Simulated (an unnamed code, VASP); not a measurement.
# Cross-check of CdSe (Cadmoselite) between VASP and the unnamed code, part 3 of 3

Wanted: the spread between two codes on one cell, functional and k mesh.  Valence electrons are named where the data sets of a main pair hold unlike numbers.

VASP 6.6.1 and the unnamed code.

So far. Step 6 (VASP: band structure, PBE): At this level the cell is under a pressure of 3.0 GPa, so at these settings it is away from equilibrium. Step 9 (VASP: band structure, PBE, spin-orbit coupling): At this level the cell is under a pressure of 3.1 GPa, so at these settings it is away from equilibrium.

**10. The unnamed code: band structure, PBE, spin-orbit coupling**

Level of this step: the unnamed code beside VASP: Kohn-Sham DFT, plane waves, PBE, spin-orbit coupling (unnamed code).

The same cell, functional, mesh and smearing now go to the unnamed code, which takes its cutoff from its data sets.

Contents of input.yaml:

```yaml
crystal:
  lattice:
    - [4.299, 0.0, 0.0]
    - [-2.1495, 3.7230432109, 0.0]
    - [0.0, 0.0, 7.01]
  atoms:
    - { symbol: Cd, position: [0.3333333333, 0.6666666667, 0.0] }
    - { symbol: Cd, position: [0.6666666667, 0.3333333333, 0.5] }
    - { symbol: Se, position: [0.3333333333, 0.6666666667, 0.37679] }
    - { symbol: Se, position: [0.6666666667, 0.3333333333, 0.87679] }
hamiltonian:
  xc: pbe
  pseudopotentials: { kind: paw_fr }
magnetization:
  noncollinear: true
  spin_orbit: true
kpoints:
  mp_grid: { grid: [4, 4, 3] }
  band_path:
    path:
      - [0.0, 0.0, 0.0]
      - [0.13333, 0.0, 0.0]
      - [0.3, 0.0, 0.0]
      - [0.46667, 0.0, 0.0]
      - [0.46667, 0.06667, 0.0]
      - [0.41111, 0.17778, 0.0]
      - [0.35556, 0.28889, 0.0]
      - [0.28889, 0.28889, 0.0]
      - [0.17778, 0.17778, 0.0]
      - [0.06667, 0.06667, 0.0]
      - [0.0, 0.0, 0.03333]
      - [0.0, 0.0, 0.2]
      - [0.0, 0.0, 0.36667]
      - [0.0, 0.0, 0.5]
      - [0.16667, 0.0, 0.5]
      - [0.3, 0.0, 0.5]
      - [0.46667, 0.0, 0.5]
      - [0.46667, 0.06667, 0.5]
      - [0.41111, 0.17778, 0.5]
      - [0.35556, 0.28889, 0.5]
      - [0.28889, 0.28889, 0.5]
      - [0.17778, 0.17778, 0.5]
      - [0.06667, 0.06667, 0.5]
      - [0.5, 0.0, 0.46667]
      - [0.5, 0.0, 0.3]
      - [0.5, 0.0, 0.13333]
      - [0.33333, 0.33333, 0.0]
      - [0.33333, 0.33333, 0.16667]
      - [0.33333, 0.33333, 0.33333]
      - [0.33333, 0.33333, 0.5]
    npoints: 1
scf:
  occupations: { method: gaussian, width: 0.02 }
  n_extra_bands: 16
output:
  forces: true
  stress: true
  eigenvalues: true
  write_density: true
  write_potential: true
  elf: true
  volumetric_format: npy
```

Command:

```
$ dft run input.yaml --threads 2 --pin off --max-ram 4608MiB --backend cpu --events-out ev --progress --plain --runs-dir out
```

Numbers of over 12 decimals in the logs are rounded to 6 here.

The program printed:

```text
[...]
non-collinear run that drives no moment, with spin-orbit: no starting moment large enough to seed its density (crystal.atoms[].spin), no starting occupations that ask for one, no magnetisation constraint and no magnetic field, so the semilocal B_xc is pinned to zero
Crystal: 4 atoms, lattice volume = 112.198 Å³
[...]
k-point 1: bands = [... 68 lower, 7.2115, 7.2115, 7.4485, 7.4485, 9.5830, 9.5830, 9.8714, 9.8714, ... 12 higher]
  k-point 2: bands = [... 68 lower, 6.9531, 6.9633, 7.1912, 7.2164, 10.1271, 10.1330, 10.9851, 11.0226, ... 12 higher]
  k-point 7: bands = [... 68 lower, 5.8698, 5.9014, 6.5265, 6.5349, 11.1011, 11.1219, 11.7126, 11.7612, ... 12 higher]
[key lines of the parts left out:]
SCF converged after 9 iterations
Magnetization: |M| = 0.0000 μB,  M = (+0.0000, +0.0000, +0.0000) μB
Free energy (F): -27455.184527 eV
Fermi energy:    7.929503 eV
P = ⅓ Tr σ = 3.0910 GPa (30.910 kbar)
```

Wall time 26 s (2 threads of AMD EPYC 7B13 (Zen 3), shared host); peak memory 0.88 GiB; 51 s of CPU time.

**11. Comparison**

What differs besides the data sets and the points named for the pairs above, as far as they apply: spin-orbit coupling enters by fully relativistic files in the unnamed code and inside the spheres in VASP; the data sets hold 72 valence electrons in the unnamed code (on its fully relativistic PAW (standard-fr) files) and 36 in VASP. Total energies have different zeros and are not compared.

Both answers:

| quantity | unnamed code | VASP | difference |
| --- | --- | --- | --- |
| pressure (GPa) | 3.09 | 3.05 | +0.04 |
| gap over the path points (eV) | 0.551 | 0.549 | +0.002 |

Forces (eV/Å; atoms numbered as in POSCAR):

| atom | unnamed code x, y, z | VASP x, y, z |
| --- | --- | --- |
| Cd1 | 0.000, 0.000, 0.047 | 0.000, 0.000, 0.050 |
| Cd2 | 0.000, 0.000, 0.047 | 0.000, 0.000, 0.050 |
| Se3 | 0.000, 0.000, -0.047 | 0.000, 0.000, -0.050 |
| Se4 | 0.000, 0.000, -0.047 | 0.000, 0.000, -0.050 |

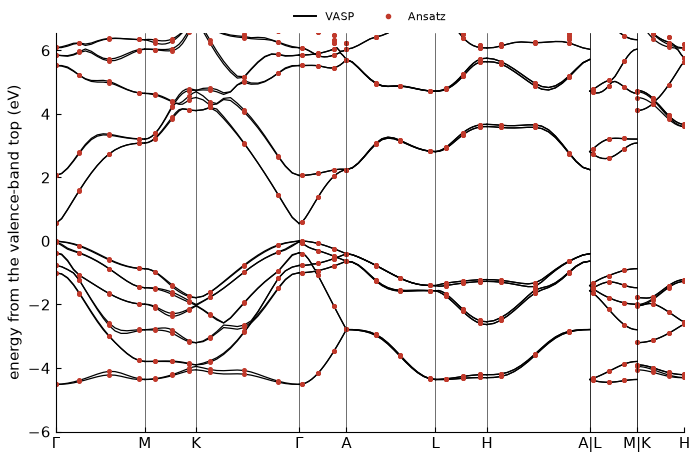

Bands from VASP (lines) and levels from the unnamed code (dots). Dots without a line are higher empty bands that the VASP plot leaves out.

Levels at points of the path, from each program's valence-band top (eV; 8 filled, then empty):

| k (reciprocal lattice) | unnamed code | VASP |
| --- | --- | --- |
| 0.000 0.000 0.000 | -0.77 -0.77 -0.38 -0.38 -0.03 -0.03 0.00 0.00 0.55 0.55 2.07 2.07 5.52 5.52 | -0.77 -0.77 -0.37 -0.37 -0.03 -0.03 0.00 0.00 0.55 0.55 2.06 2.06 5.52 5.52 |
| 0.133 0.000 0.000 | -1.24 -1.23 -1.08 -1.07 -0.39 -0.37 -0.17 -0.14 1.58 1.60 2.77 2.80 5.21 5.22 | -1.24 -1.24 -1.09 -1.08 -0.39 -0.37 -0.17 -0.14 1.59 1.60 2.77 2.79 5.21 5.21 |
| 0.300 0.000 0.000 | -2.66 -2.58 -1.66 -1.65 -0.88 -0.87 -0.60 -0.58 2.74 2.74 3.34 3.37 4.97 5.02 | -2.67 -2.59 -1.66 -1.65 -0.88 -0.87 -0.60 -0.58 2.74 2.74 3.33 3.36 4.98 5.03 |
| 0.467 0.000 0.000 | -2.82 -2.79 -1.98 -1.98 -1.45 -1.44 -0.87 -0.86 3.08 3.08 3.22 3.22 4.66 4.67 | -2.82 -2.79 -1.98 -1.98 -1.45 -1.45 -0.87 -0.86 3.08 3.08 3.21 3.21 4.66 4.66 |
| 0.467 0.067 0.000 | -2.80 -2.76 -2.10 -2.06 -1.51 -1.48 -0.98 -0.97 3.22 3.24 3.39 3.40 4.60 4.62 | -2.80 -2.76 -2.10 -2.07 -1.51 -1.49 -0.99 -0.97 3.22 3.24 3.38 3.39 4.59 4.62 |
| 0.411 0.178 0.000 | -2.90 -2.80 -2.37 -2.28 -1.68 -1.61 -1.43 -1.38 3.84 3.89 4.21 4.25 4.39 4.41 | -2.90 -2.80 -2.37 -2.28 -1.68 -1.61 -1.44 -1.39 3.85 3.90 4.21 4.25 4.38 4.40 |
| 0.356 0.289 0.000 | -3.17 -3.14 -2.17 -2.13 -1.93 -1.88 -1.75 -1.72 4.13 4.14 4.43 4.56 4.73 4.79 | -3.17 -3.15 -2.17 -2.13 -1.93 -1.89 -1.75 -1.73 4.12 4.13 4.44 4.57 4.74 4.79 |
| 0.289 0.289 0.000 | -3.05 -3.02 -2.33 -2.31 -1.78 -1.76 -1.62 -1.61 4.20 4.21 4.27 4.37 4.74 4.81 | -3.06 -3.03 -2.33 -2.31 -1.78 -1.77 -1.62 -1.62 4.20 4.21 4.28 4.38 4.75 4.82 |
| 0.178 0.178 0.000 | -2.72 -2.64 -1.95 -1.93 -0.98 -0.98 -0.78 -0.75 3.06 3.07 4.05 4.12 4.99 5.04 | -2.73 -2.65 -1.95 -1.94 -0.98 -0.98 -0.78 -0.75 3.06 3.08 4.05 4.12 4.99 5.04 |
| 0.067 0.067 0.000 | -1.17 -1.17 -0.95 -0.94 -0.36 -0.34 -0.14 -0.12 1.43 1.44 2.64 2.66 5.29 5.30 | -1.17 -1.17 -0.95 -0.94 -0.36 -0.34 -0.14 -0.12 1.43 1.45 2.64 2.66 5.29 5.30 |

The forces differ by 1.3 meV/Å r.m.s., which is 4.6 % of the r.m.s. force of 0.029 eV/Å (both taken over all components). Among the levels compared at these points, filled levels agree within 7 meV and empty ones within 13 meV. The unnamed code's pressure holds a Pulay correction of 0.03 GPa; VASP's holds none.

**12. Results**

```json
{
  "largest difference of a filled level at the path points (band structure, LDA)": "23 meV",
  "largest difference of a filled level at the path points (band structure, PBE)": "10 meV",
  "largest difference of a filled level at the path points (band structure, PBE, spin-orbit coupling)": "7.4 meV"
}
```

In words: The largest difference of a filled level at the path points is 23 meV (band structure, LDA), within the 80 meV picked in this series as the mark of a large difference. The data sets hold unlike numbers of valence electrons (72 in the unnamed code and 36 in VASP), so part of the differences comes from the potentials. For band structure, LDA, no further run moves any of the tabulated differences by more than a quarter of its size. 2 further runs of this series are not shown here. How closely two codes agree says nothing of how well the functional describes the real material.

[Lines on the potential files, build, host, timing and source positions are cut from VASP's logs without a mark.]

[Logs are printed without paths, hosts, clocks, repeated set-up lines and the standing remarks that a program may print on its own settings, such as how far it seeks lower states.]

[Hosts, paths, dates, database ids (printed as entryN), source tags and the programs' standing remarks are cut or masked in the printed files.]
